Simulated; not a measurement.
# Monte Carlo simulation of the spins in EuAl₄RhSi₂

EuAl₄RhSi₂ (space group P4/mmm, No. 123), a = 4.176 Å and c = 8.289 Å. Classical Heisenberg spins (720 of them), simulated by Monte Carlo with exchange couplings computed with PBEsol with a Hubbard term (U − J = 6.0 eV on Eu, a chosen value on which the result depends).

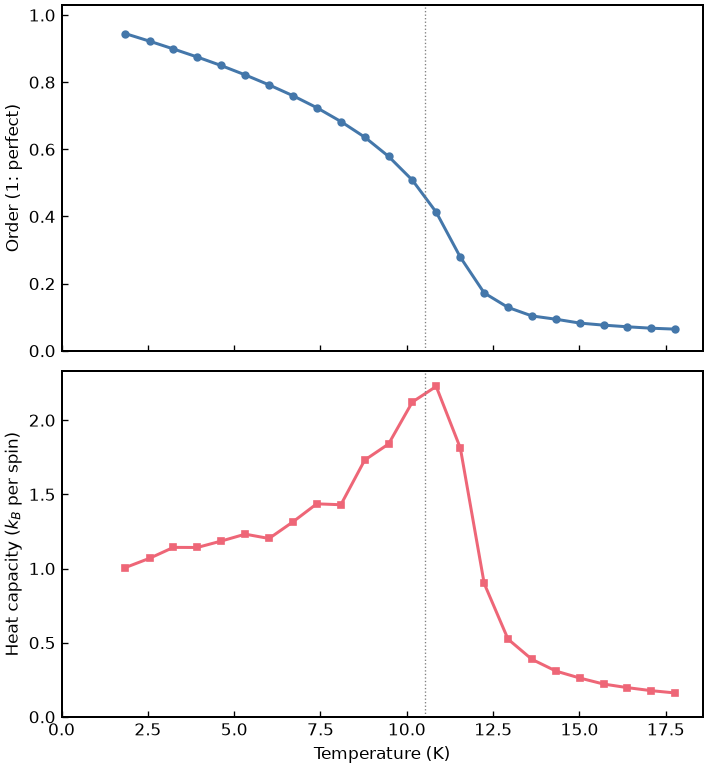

The heat capacity peaks near 10.5 K, where the antiferromagnetic order breaks down; the grid of temperatures makes this uncertain by some 0.7 K. Mean-field theory with the same couplings puts the transition at 14.5 K, about 40 % higher, because it leaves out the fluctuations of neighbouring spins. Couplings and temperature belong to the order that was computed; the real material may order differently. Above the peak a little order remains because the simulated piece of crystal is finite, and the scatter of the points is statistical. Towards low temperature the heat capacity tends to one k_B per spin, not to zero: the spins are classical vectors.

Run time: 65 min on 4 threads of Arm Neoverse V1, shared host (SCF, exchange couplings and bands, from a saved state, PBEsol+U, spin-polarised, EuAl4Si2Rh, 16 atoms, k-mesh 8×4×4, cutoff 420 eV). The earlier runs whose files it reads are not counted.
